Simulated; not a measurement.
## Geometry relaxation of Ta$_{16}$RuO$_{4}$ (part 1 of 5)

Ta$_{16}$RuO$_{4}$ (slab, 21 atoms in the cell), computed with DFT PBE+D3(BJ), scalar-relativistic, plane waves, PAW, no spin polarisation.

The structure derives from an entry of the Crystallography Open Database. The input holds or restrains some coordinates. Forces given for the steps count only the free coordinates. It belongs to a series of runs on one base structure; here: 1 RuO4 a cell, flat, over a bridge Ta-Ta site.

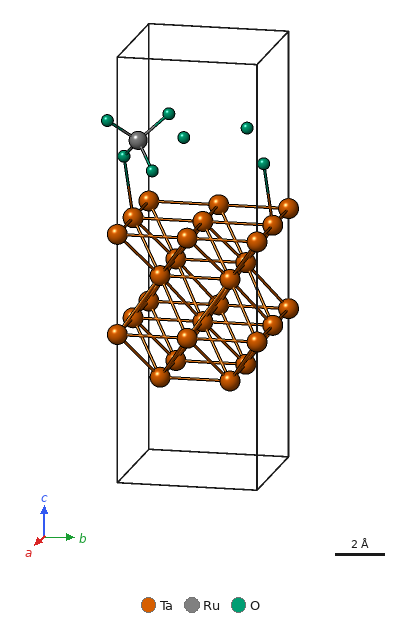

The input geometry (ball-and-stick view of the cell of the calculation, with the vacuum cut short, seen slightly off an axis; bonded neighbours outside the cell are drawn too). An atom can appear more than once, as a periodic image.

## Input
```yaml
crystal:
  lattice:
    - [5.9136804077, 0.0, 0.0]
    - [0.0, 5.9136804077, 0.0]
    - [0.0, 0.0, 26.246905277]
  atoms:
    - { symbol: Ta, position: [0.25, 0.25, 0.3047978386] }
    - { symbol: Ta, position: [0.25, 0.75, 0.3047978386] }
    - { symbol: Ta, position: [0.75, 0.25, 0.3047978386] }
    - { symbol: Ta, position: [0.75, 0.75, 0.3047978386] }
    - { symbol: Ta, position: [0.5, 0.5, 0.3844568208] }
    - { symbol: Ta, position: [0.5, 0.0, 0.3844568208] }
    - { symbol: Ta, position: [0.0, 0.5, 0.3844568208] }
    - { symbol: Ta, position: [0.0, 0.0, 0.3844568208] }
    - { symbol: Ta, position: [0.75, 0.75, 0.4694702877] }
    - { symbol: Ta, position: [0.75, 0.25, 0.4694702877] }
    - { symbol: Ta, position: [0.25, 0.75, 0.4694702877] }
    - { symbol: Ta, position: [0.25, 0.25, 0.4694702877] }
    - { symbol: Ta, position: [0.0, 0.0, 0.5466858904] }
    - { symbol: Ta, position: [0.0, 0.5, 0.5466858904] }
    - { symbol: Ta, position: [0.5, 0.0, 0.5466858904] }
    - { symbol: Ta, position: [0.5, 0.5, 0.5466858904] }
    - { symbol: Ru, position: [-0.1875675784, 0.1066177474, 0.6902190026] }
    - { symbol: O, position: [0.0, 0.25, 0.6526031393] }
    - { symbol: O, position: [-0.3309653548, 0.2941786209, 0.7278310559] }
    - { symbol: O, position: [-0.0441786209, -0.0809653548, 0.7278310559] }
    - { symbol: O, position: [-0.3751284518, -0.036780029, 0.6526031393] }
basis:
  ecutwfc: 420
kpoints:
  mp_grid: { grid: [3, 3, 1] }
hamiltonian:
  xc: pbe
  dispersion: d3bj
scf:
  occupations: { method: gaussian, width: 0.1 }
output:
  forces: true
  eigenvalues: true
  write_density: true
  write_potential: true
  elf: true
  volumetric_format: npy
relax:
  adjacent_minimum: "off"
  f_tol: 0.04
  max_steps: 100
  constraints: [{ sites: [0, 1, 2, 3, 4, 5, 6, 7] }]
efield:
  axis: 3
  dipole_correction: true
  ramp_width: 0.04
```

Hardware: 4 threads of Intel Xeon @ 2.50GHz (Skylake/Cascade Lake), 32 GiB of memory available, shared host.

Launch command:
```bash
dft run input.yaml --threads 4 --pin off --max-ram 10240MiB --backend cpu --events-out ev --progress --plain --runs-dir out
```

## Output
```
Engine: dft, x86_64-unknown-linux-gnu
Pseudopotentials: kind: paw
Pseudopotential: Ta, paw, valence charge 13, recommended cutoff 420 eV (normal), Ta.paw
Pseudopotential: Ru, paw, valence charge 16, recommended cutoff 420 eV (normal), Ru.paw
Pseudopotential: O, paw, valence charge 6, recommended cutoff 420 eV (normal), O.paw
Functional definition: PBE
  parameter kappa = 0.804
  parameter beta = 0.06672455060314922
  exchange = pbe_x(kappa = kappa, mu = beta*pi^2/3)
  correlation = pbe_c(beta = beta)
Crystal: 21 atoms, lattice volume = 917.897 Å³
Basis set: ecut = 420 eV, 17819 PW (Γ), exchange–correlation on 80×80×360 points (8 copies of the dense FFT grid, shifted against one another)
Bands: 149, of which v1, the nominal top of the filled ones, is band 124 counted from 1 (123 counted from 0)
Symmetry: 1 space group operations
Space group: P1 (ITA 1), of the structure as read, at distance tolerance 9.7e-5 Å
k-points: 5 of 9 (time reversal used)
Non-local potential: Ta, projectors of the file, l = 0: 3, l = 1: 2, l = 2: 2, l = 3: 1
Non-local potential: Ru, projectors of the file, l = 0: 3, l = 1: 2, l = 2: 2, l = 3: 1
Non-local potential: O, projectors of the file, l = 0: 2, l = 1: 2, l = 2: 1
PAW form: soft (Blöchl's): semilocal exchange-correlation on the pseudo side does not see the compensation charge
PAW one-centre angular grid: Ta, 590 points (default); XC on 64 Gauss nodes
PAW one-centre angular grid: Ru, 590 points (default); XC on 64 Gauss nodes
PAW one-centre angular grid: O, 110 points (default); XC on 64 Gauss nodes
Initial density: superposition of atomic densities (neutral atoms: chi_scale 0, normalization atom), corrected by the library's trained network
Initial wavefunctions: pseudopotential atomic-orbital guess
Functional: x = pbe(κ = 0.804, μ = 0.2195149727645171), c = pbe(β = 0.06672455060314922)
SCF iter   1: F=—  HF=-167053.244418 eV  |F-HF|=—  |Δ(HF+E_count)|=         —  Δρ=1.07e-2  dr2=1.36e1  ethr=1.77e-3  p=-0.494 e·Å  D=-9.73e-2 V/Å  ΔV_dip=2.55 eV  dr2_dipole=7.73e0  V_vac-E_F(+/−)=6.58/4.03 eV  ⟨swp⟩=11.8  Hψ=3547  notcnv=0
efield: sawtooth ramp at fractional position 0.9963 (placed from the atoms, in the widest stretch of the axis that holds none; the zero of the levels goes with the place), width 0.0400; the density the first Hamiltonian is built on has a dipole p = -0.494 e·Å; the dipole correction subtracts the counter field D = -9.73e-2 V/Å, which shifts the + side's vacuum level by +2.55 eV against the − side's; the planar-averaged density in the ramp window peaks in size at 5.8e-5 e/Å³
preconditioner: auto → LDOS  [metal: Δε(μ)=0.006 eV  Ē_g=4.956 eV  σ=0.100 eV  W_gap=0.03  n_scr=158 (ndim 8)  ℏωp=13.0 eV  f_vac=0.522  D(μ)=18.30/eV (n_scr^D=102)  β→1.0]
SCF iter   2: F=—  HF=-167054.416981 eV  |F-HF|=—  |Δ(HF+E_count)|=    1.17e0  Δρ=4.02e-2  dr2=9.07e1  ethr=1.77e-3  p=-0.302 e·Å  D=-5.96e-2 V/Å  ΔV_dip=1.56 eV  dr2_dipole=3.84e1  V_vac-E_F(+/−)=6.29/4.73 eV  ⟨swp⟩=3.2  Hψ=1226  notcnv=0  defer=48  recentre
SCF iter   3: F=—  HF=-167053.030551 eV  |F-HF|=—  |Δ(HF+E_count)|=    1.39e0  Δρ=7.39e-3  dr2=5.54e0  ethr=1.77e-3  p=-0.449 e·Å  D=-8.85e-2 V/Å  ΔV_dip=2.32 eV  dr2_dipole=3.37e0  V_vac-E_F(+/−)=6.56/4.24 eV  ⟨swp⟩=3.0  Hψ=1234  notcnv=0  defer=9
SCF iter   4: F=—  HF=-167052.886627 eV  |F-HF|=—  |Δ(HF+E_count)|=   1.44e-1  Δρ=5.46e-3  dr2=1.27e0  ethr=1.77e-3  p=-0.357 e·Å  D=-7.04e-2 V/Å  ΔV_dip=1.85 eV  dr2_dipole=4.55e-1  V_vac-E_F(+/−)=6.29/4.44 eV  ⟨swp⟩=1.8  Hψ=873  notcnv=0  defer=9
SCF iter   5: F=—  HF=-167052.842229 eV  |F-HF|=—  |Δ(HF+E_count)|=   4.44e-2  Δρ=3.39e-3  dr2=6.70e-1  ethr=5.11e-4  p=-0.356 e·Å  D=-7.02e-2 V/Å  ΔV_dip=1.84 eV  dr2_dipole=3.03e-1  V_vac-E_F(+/−)=6.32/4.48 eV  ⟨swp⟩=2.0  Hψ=945  notcnv=0  defer=24
SCF iter   6: F=—  HF=-167052.811591 eV  |F-HF|=—  |Δ(HF+E_count)|=   3.06e-2  Δρ=1.35e-3  dr2=4.53e-2  ethr=2.70e-4  p=-0.308 e·Å  D=-6.07e-2 V/Å  ΔV_dip=1.59 eV  dr2_dipole=1.60e-2  V_vac-E_F(+/−)=6.13/4.54 eV  ⟨swp⟩=1.2  Hψ=795  notcnv=0  defer=28
SCF iter   7: F=—  HF=-167052.818310 eV  |F-HF|=—  |Δ(HF+E_count)|=   6.72e-3  Δρ=2.50e-3  dr2=3.69e-1  ethr=1.83e-5  p=-0.291 e·Å  D=-5.74e-2 V/Å  ΔV_dip=1.51 eV  dr2_dipole=1.77e-1  V_vac-E_F(+/−)=6.07/4.57 eV  ⟨swp⟩=2.4  Hψ=1231  notcnv=0  defer=30
SCF iter   8: F=—  HF=-167052.811694 eV  |F-HF|=—  |Δ(HF+E_count)|=   6.62e-3  Δρ=3.00e-4  dr2=4.64e-3  ethr=1.83e-5  p=-0.304 e·Å  D=-5.99e-2 V/Å  ΔV_dip=1.57 eV  dr2_dipole=2.08e-3  V_vac-E_F(+/−)=6.12/4.55 eV  ⟨swp⟩=1.6  Hψ=785  notcnv=0  defer=30
SCF iter   9: F=—  HF=-167052.811089 eV  |F-HF|=—  |Δ(HF+E_count)|=   6.05e-4  Δρ=1.57e-4  dr2=1.42e-3  ethr=1.87e-6  p=-0.304 e·Å  D=-6.00e-2 V/Å  ΔV_dip=1.57 eV  dr2_dipole=6.89e-4  V_vac-E_F(+/−)=6.12/4.55 eV  ⟨swp⟩=2.0  Hψ=943  notcnv=0  defer=30
SCF iter  10: F=-167052.811055 eV  HF=-167052.811084 eV  |F-HF|=2.93e-5  |Δ(HF+E_count)|=   4.83e-6  Δρ=2.66e-5  dr2=2.49e-5  ethr=1.61e-8  p=-0.305 e·Å  D=-6.02e-2 V/Å  ΔV_dip=1.58 eV  dr2_dipole=1.12e-5  V_vac-E_F(+/−)=6.13/4.55 eV  ⟨swp⟩=31.4  Hψ=8388  notcnv=0
SCF 1 converged in 10 iterations: F = -167052.811055 eV  dr2 = 2.49e-5
  greatest PAW one-centre occupation: 0.999 electrons in one spin orbital (limit 2), on the Ta atom at site 15 (counted from 0), in its partial waves of l = 0
relax step   1: F+E_penalty+E_count = -167052.81105479 eV  Δ(F+E_penalty+E_count) = +0.000e0 eV  max|allowed force component| = 3.149e0 eV/Å  Δτ_max = 0.0000 Å  (10 SCF iters, dr2 threshold 4.00e-5 eV, accepted)
Initial density: handed on by an earlier stage of this run
Initial wavefunctions: those handed on with the density
SCF iter   1: F=—  HF=-167053.779656 eV  |F-HF|=—  |Δ(HF+E_count)|=         —  Δρ=1.36e-2  dr2=1.02e1  ethr=3.10e-3  p=-0.305 e·Å  D=-6.02e-2 V/Å  ΔV_dip=1.58 eV  dr2_dipole=4.10e0  V_vac-E_F(+/−)=6.19/4.61 eV  ⟨swp⟩=5.0  Hψ=2039  notcnv=0  defer=18
efield: sawtooth ramp at fractional position 0.9963 (handed on by an earlier solve), width 0.0400; the density the first Hamiltonian is built on has a dipole p = -0.305 e·Å; the dipole correction subtracts the counter field D = -6.02e-2 V/Å, which shifts the + side's vacuum level by +1.58 eV against the − side's; the planar-averaged density in the ramp window peaks in size at 4.7e-6 e/Å³
preconditioner: auto → LDOS  [metal: Δε(μ)=0.032 eV  Ē_g=3.953 eV  σ=0.100 eV  W_gap=0.18  n_scr=158 (ndim 8)  ℏωp=12.5 eV  f_vac=0.524  D(μ)=21.93/eV (n_scr^D=128)  β→1.0]
SCF iter   2: F=—  HF=-167053.510888 eV  |F-HF|=—  |Δ(HF+E_count)|=   2.69e-1  Δρ=7.43e-3  dr2=5.26e-1  ethr=3.10e-3  p=-0.319 e·Å  D=-6.29e-2 V/Å  ΔV_dip=1.65 eV  dr2_dipole=6.84e-2  V_vac-E_F(+/−)=6.21/4.56 eV  ⟨swp⟩=2.0  Hψ=1161  notcnv=0  defer=33
SCF iter   3: F=—  HF=-167053.539453 eV  |F-HF|=—  |Δ(HF+E_count)|=   2.86e-2  Δρ=3.32e-3  dr2=1.30e-1  ethr=2.12e-4  p=-0.314 e·Å  D=-6.20e-2 V/Å  ΔV_dip=1.63 eV  dr2_dipole=3.67e-2  V_vac-E_F(+/−)=6.17/4.54 eV  ⟨swp⟩=3.0  Hψ=1435  notcnv=0  defer=53
SCF iter   4: F=—  HF=-167053.528223 eV  |F-HF|=—  |Δ(HF+E_count)|=   1.12e-2  Δρ=6.43e-4  dr2=1.13e-2  ethr=5.26e-5  p=-0.318 e·Å  D=-6.28e-2 V/Å  ΔV_dip=1.65 eV  dr2_dipole=2.78e-3  V_vac-E_F(+/−)=6.19/4.54 eV  ⟨swp⟩=2.0  Hψ=1222  notcnv=0  defer=53
SCF iter   5: F=—  HF=-167053.528484 eV  |F-HF|=—  |Δ(HF+E_count)|=   2.61e-4  Δρ=2.33e-4  dr2=6.58e-4  ethr=4.55e-6  p=-0.317 e·Å  D=-6.26e-2 V/Å  ΔV_dip=1.64 eV  dr2_dipole=1.02e-4  V_vac-E_F(+/−)=6.18/4.54 eV  ⟨swp⟩=2.0  Hψ=1034  notcnv=0  defer=47
SCF iter   6: F=—  HF=-167053.528723 eV  |F-HF|=—  |Δ(HF+E_count)|=   2.39e-4  Δρ=9.05e-5  dr2=1.05e-4  ethr=2.65e-7  p=-0.317 e·Å  D=-6.26e-2 V/Å  ΔV_dip=1.64 eV  dr2_dipole=5.06e-6  V_vac-E_F(+/−)=6.18/4.54 eV  ⟨swp⟩=2.6  Hψ=1230  notcnv=0  defer=47
SCF iter   7: F=-167053.528768 eV  HF=-167053.528762 eV  |F-HF|=6.58e-6  |Δ(HF+E_count)|=   3.92e-5  Δρ=3.51e-5  dr2=1.31e-5  ethr=4.03e-8  p=-0.317 e·Å  D=-6.25e-2 V/Å  ΔV_dip=1.64 eV  dr2_dipole=4.71e-8  V_vac-E_F(+/−)=6.18/4.54 eV  ⟨swp⟩=25.0  Hψ=8483  notcnv=0
SCF 2 converged in 7 iterations: F = -167053.528768 eV  dr2 = 1.31e-5
[... from here on the iterations of each SCF are left out, up to the last one ...]
relax step   2: F+E_penalty+E_count = -167053.52876838 eV  Δ(F+E_penalty+E_count) = -7.177e-1 eV  max|allowed force component| = 2.604e0 eV/Å  Δτ_max = 0.1941 Å  (7 SCF iters, dr2 threshold 1.00e-4 eV, accepted)
[... from here on the SCF iterations and repeated set-up lines of each step are left out, up to the last step ...]
SCF 3 converged in 6 iterations: F = -167054.451174 eV  dr2 = 8.56e-5
relax step   3: F+E_penalty+E_count = -167054.45117397 eV  Δ(F+E_penalty+E_count) = -9.224e-1 eV  max|allowed force component| = 3.131e0 eV/Å  Δτ_max = 0.1946 Å  (6 SCF iters, dr2 threshold 1.00e-4 eV, accepted)
SCF 4 converged in 7 iterations: F = -167055.446857 eV  dr2 = 1.64e-5
relax step   4: F+E_penalty+E_count = -167055.44685679 eV  Δ(F+E_penalty+E_count) = -9.957e-1 eV  max|allowed force component| = 3.089e0 eV/Å  Δτ_max = 0.1944 Å  (7 SCF iters, dr2 threshold 1.00e-4 eV, accepted)
SCF 5 converged in 8 iterations: F = -167056.337288 eV  dr2 = 9.52e-6
relax step   5: F+E_penalty+E_count = -167056.33728811 eV  Δ(F+E_penalty+E_count) = -8.904e-1 eV  max|allowed force component| = 2.971e0 eV/Å  Δτ_max = 0.1944 Å  (8 SCF iters, dr2 threshold 1.00e-4 eV, accepted)
SCF 6 converged in 9 iterations: F = -167056.926650 eV  dr2 = 1.73e-5
relax step   6: F+E_penalty+E_count = -167056.92665033 eV  Δ(F+E_penalty+E_count) = -5.894e-1 eV  max|allowed force component| = 7.152e-1 eV/Å  Δτ_max = 0.1946 Å  (9 SCF iters, dr2 threshold 1.00e-4 eV, accepted)
SCF 7 converged in 9 iterations: F = -167057.202744 eV  dr2 = 2.97e-5
relax step   7: F+E_penalty+E_count = -167057.20274449 eV  Δ(F+E_penalty+E_count) = -2.761e-1 eV  max|allowed force component| = 4.092e-1 eV/Å  Δτ_max = 0.2000 Å  (9 SCF iters, dr2 threshold 3.20e-5 eV, accepted)
SCF 8 converged in 9 iterations: F = -167057.303106 eV  dr2 = 2.68e-6
relax step   8: F+E_penalty+E_count = -167057.30310604 eV  Δ(F+E_penalty+E_count) = -1.004e-1 eV  max|allowed force component| = 5.973e-1 eV/Å  Δτ_max = 0.2000 Å  (9 SCF iters, dr2 threshold 1.05e-5 eV, accepted)
SCF 9 converged in 6 iterations: F = -167057.403648 eV  dr2 = 3.29e-5
relax step   9: F+E_penalty+E_count = -167057.40364763 eV  Δ(F+E_penalty+E_count) = -1.005e-1 eV  max|allowed force component| = 2.232e-1 eV/Å  Δτ_max = 0.1952 Å  (6 SCF iters, dr2 threshold 1.00e-4 eV, accepted)
SCF 10 converged in 9 iterations: F = -167057.455015 eV  dr2 = 6.74e-6
relax step  10: F+E_penalty+E_count = -167057.45501484 eV  Δ(F+E_penalty+E_count) = -5.137e-2 eV  max|allowed force component| = 4.592e-1 eV/Å  Δτ_max = 0.1985 Å  (9 SCF iters, dr2 threshold 6.96e-6 eV, accepted)
SCF 11 converged in 9 iterations: F = -167057.543976 eV  dr2 = 7.82e-6
relax step  11: F+E_penalty+E_count = -167057.54397566 eV  Δ(F+E_penalty+E_count) = -8.896e-2 eV  max|allowed force component| = 4.971e-1 eV/Å  Δτ_max = 0.1733 Å  (9 SCF iters, dr2 threshold 2.95e-5 eV, accepted)
SCF 12 converged in 9 iterations: F = -167057.599886 eV  dr2 = 2.88e-5
relax step  12: F+E_penalty+E_count = -167057.59988575 eV  Δ(F+E_penalty+E_count) = -5.591e-2 eV  max|allowed force component| = 5.108e-1 eV/Å  Δτ_max = 0.1882 Å  (9 SCF iters, dr2 threshold 1.00e-4 eV, accepted)
SCF 13 converged in 9 iterations: F = -167057.660781 eV  dr2 = 9.90e-6
relax step  13: F+E_penalty+E_count = -167057.66078108 eV  Δ(F+E_penalty+E_count) = -6.090e-2 eV  max|allowed force component| = 4.164e-1 eV/Å  Δτ_max = 0.2000 Å  (9 SCF iters, dr2 threshold 1.00e-4 eV, accepted)
SCF 14 converged in 8 iterations: F = -167057.649123 eV  dr2 = 6.14e-5
relax step  14: F+E_penalty+E_count = -167057.64912299 eV  Δ(F+E_penalty+E_count) = +1.166e-2 eV  max|allowed force component| = 3.059e-1 eV/Å  Δτ_max = 0.1561 Å  (8 SCF iters, dr2 threshold 1.00e-4 eV, rejected (line search))
SCF 15 converged in 12 iterations: F = -167057.690211 eV  dr2 = 6.56e-8
relax step  15: F+E_penalty+E_count = -167057.69021078 eV  Δ(F+E_penalty+E_count) = -2.943e-2 eV  max|allowed force component| = 1.595e-1 eV/Å  Δτ_max = 0.0761 Å  (12 SCF iters, accepted)
SCF 16 converged in 9 iterations: F = -167057.701741 eV  dr2 = 9.38e-7
relax step  16: F+E_penalty+E_count = -167057.70174128 eV  Δ(F+E_penalty+E_count) = -1.153e-2 eV  max|allowed force component| = 1.204e-1 eV/Å  Δτ_max = 0.0973 Å  (9 SCF iters, dr2 threshold 3.73e-6 eV, accepted)
SCF 17 converged in 10 iterations: F = -167057.720583 eV  dr2 = 7.58e-7
relax step  17: F+E_penalty+E_count = -167057.72058292 eV  Δ(F+E_penalty+E_count) = -1.884e-2 eV  max|allowed force component| = 1.522e-1 eV/Å  Δτ_max = 0.1491 Å  (10 SCF iters, dr2 threshold 2.12e-6 eV, accepted)
SCF 18 converged in 9 iterations: F = -167057.752665 eV  dr2 = 4.14e-6
relax step  18: F+E_penalty+E_count = -167057.75266462 eV  Δ(F+E_penalty+E_count) = -3.208e-2 eV  max|allowed force component| = 2.773e-1 eV/Å  Δτ_max = 0.1990 Å  (9 SCF iters, dr2 threshold 1.32e-5 eV, accepted)
SCF 19 converged in 9 iterations: F = -167057.803302 eV  dr2 = 1.31e-5
relax step  19: F+E_penalty+E_count = -167057.80330182 eV  Δ(F+E_penalty+E_count) = -5.064e-2 eV  max|allowed force component| = 2.763e-1 eV/Å  Δτ_max = 0.1955 Å  (9 SCF iters, dr2 threshold 7.69e-5 eV, accepted)
SCF 20 converged in 10 iterations: F = -167057.885699 eV  dr2 = 1.65e-5
relax step  20: F+E_penalty+E_count = -167057.88569893 eV  Δ(F+E_penalty+E_count) = -8.240e-2 eV  max|allowed force component| = 4.039e-1 eV/Å  Δτ_max = 0.1949 Å  (10 SCF iters, dr2 threshold 7.58e-5 eV, accepted)
SCF 21 converged in 9 iterations: F = -167058.030703 eV  dr2 = 5.12e-5
relax step  21: F+E_penalty+E_count = -167058.03070289 eV  Δ(F+E_penalty+E_count) = -1.450e-1 eV  max|allowed force component| = 7.630e-1 eV/Å  Δτ_max = 0.1949 Å  (9 SCF iters, dr2 threshold 1.00e-4 eV, accepted)
SCF 22 converged in 8 iterations: F = -167058.290253 eV  dr2 = 2.96e-5
relax step  22: F+E_penalty+E_count = -167058.29025317 eV  Δ(F+E_penalty+E_count) = -2.596e-1 eV  max|allowed force component| = 1.346e0 eV/Å  Δτ_max = 0.1947 Å  (8 SCF iters, dr2 threshold 1.00e-4 eV, accepted)
SCF 23 converged in 6 iterations: F = -167058.743064 eV  dr2 = 2.75e-5
relax step  23: F+E_penalty+E_count = -167058.74306447 eV  Δ(F+E_penalty+E_count) = -4.528e-1 eV  max|allowed force component| = 2.207e0 eV/Å  Δτ_max = 0.1946 Å  (6 SCF iters, dr2 threshold 1.00e-4 eV, accepted)
SCF 24 converged in 6 iterations: F = -167059.418794 eV  dr2 = 2.13e-5
relax step  24: F+E_penalty+E_count = -167059.41879382 eV  Δ(F+E_penalty+E_count) = -6.757e-1 eV  max|allowed force component| = 2.709e0 eV/Å  Δτ_max = 0.1947 Å  (6 SCF iters, dr2 threshold 1.00e-4 eV, accepted)
SCF 25 converged in 6 iterations: F = -167060.015955 eV  dr2 = 3.10e-5
relax step  25: F+E_penalty+E_count = -167060.01595524 eV  Δ(F+E_penalty+E_count) = -5.972e-1 eV  max|allowed force component| = 6.424e-1 eV/Å  Δτ_max = 0.1981 Å  (6 SCF iters, dr2 threshold 1.00e-4 eV, accepted)
SCF 26 converged in 6 iterations: F = -167060.231420 eV  dr2 = 1.31e-5
relax step  26: F+E_penalty+E_count = -167060.23142044 eV  Δ(F+E_penalty+E_count) = -2.155e-1 eV  max|allowed force component| = 5.773e-1 eV/Å  Δτ_max = 0.1934 Å  (6 SCF iters, dr2 threshold 2.58e-5 eV, accepted)
SCF 27 converged in 6 iterations: F = -167060.373555 eV  dr2 = 9.14e-6
relax step  27: F+E_penalty+E_count = -167060.37355532 eV  Δ(F+E_penalty+E_count) = -1.421e-1 eV  max|allowed force component| = 4.010e-1 eV/Å  Δτ_max = 0.1949 Å  (6 SCF iters, dr2 threshold 2.08e-5 eV, accepted)
SCF 28 converged in 6 iterations: F = -167060.430215 eV  dr2 = 5.86e-6
relax step  28: F+E_penalty+E_count = -167060.43021506 eV  Δ(F+E_penalty+E_count) = -5.666e-2 eV  max|allowed force component| = 3.113e-1 eV/Å  Δτ_max = 0.1974 Å  (6 SCF iters, dr2 threshold 7.76e-5 eV, accepted)
SCF 29 converged in 6 iterations: F = -167060.485551 eV  dr2 = 3.60e-5
relax step  29: F+E_penalty+E_count = -167060.48555114 eV  Δ(F+E_penalty+E_count) = -5.534e-2 eV  max|allowed force component| = 1.931e-1 eV/Å  Δτ_max = 0.2000 Å  (6 SCF iters, dr2 threshold 4.68e-5 eV, accepted)
SCF 30 converged in 6 iterations: F = -167060.493685 eV  dr2 = 1.05e-5
relax step  30: F+E_penalty+E_count = -167060.49368514 eV  Δ(F+E_penalty+E_count) = -8.134e-3 eV  max|allowed force component| = 2.077e-1 eV/Å  Δτ_max = 0.1173 Å  (6 SCF iters, dr2 threshold 1.44e-5 eV, accepted)
SCF 31 converged in 5 iterations: F = -167060.501542 eV  dr2 = 8.48e-6
relax step  31: F+E_penalty+E_count = -167060.50154194 eV  Δ(F+E_penalty+E_count) = -7.857e-3 eV  max|allowed force component| = 1.126e-1 eV/Å  Δτ_max = 0.0453 Å  (5 SCF iters, dr2 threshold 1.66e-5 eV, accepted)
SCF 32 converged in 5 iterations: F = -167060.502670 eV  dr2 = 1.23e-6
relax step  32: F+E_penalty+E_count = -167060.50266998 eV  Δ(F+E_penalty+E_count) = -1.128e-3 eV  max|allowed force component| = 4.216e-2 eV/Å  Δτ_max = 0.0252 Å  (5 SCF iters, dr2 threshold 3.73e-6 eV, accepted)
SCF 33 converged in 8 iterations: F = -167060.503948 eV  dr2 = 5.69e-9
relax step  33: F+E_penalty+E_count = -167060.50394846 eV  Δ(F+E_penalty+E_count) = -1.278e-3 eV  max|allowed force component| = 5.938e-2 eV/Å  Δτ_max = 0.0430 Å  (8 SCF iters, accepted)
SCF 34 converged in 7 iterations: F = -167060.504633 eV  dr2 = 3.02e-8
```

Run time: the PBE+D3(BJ) relaxation behind this (21 atoms in its input) took 14 min on 4 threads of Intel Xeon Platinum 8259CL (Skylake/Cascade Lake). The machine was shared with other jobs. The program was a development build.
